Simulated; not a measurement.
# How the atoms sit in AgI

AgI, cubic, space group F4̄3m (No. 216), a = 6.451 Å. This is the relaxed structure, by PBEsol.

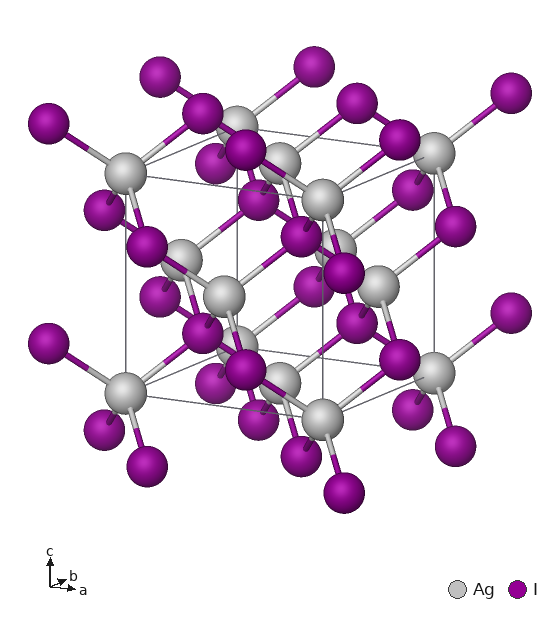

The frame is the conventional cell. Atoms beyond the cell are drawn where they complete the neighbours of those inside.

**By how many I atoms is Ag surrounded, and in which shape?** Four I, at the corners of a regular tetrahedron, 2.79 Å away.

**And seen from I: to which atoms is it bound?** To four Ag.

**Which formula do these two numbers give?** Each Ag has 4 bonds to I and each I has 4 to Ag, so there is 4/4 = 1 I for each Ag: AgI.

The structure is taken as given: this run doesn't tell whether it is the form that the compound takes at room conditions.

Run time: 6.1 s on 4 threads of Arm Neoverse V1, shared host (cell relaxation, PBEsol, AgI, 2 atoms, k-mesh 8×8×8, cutoff 420 eV).
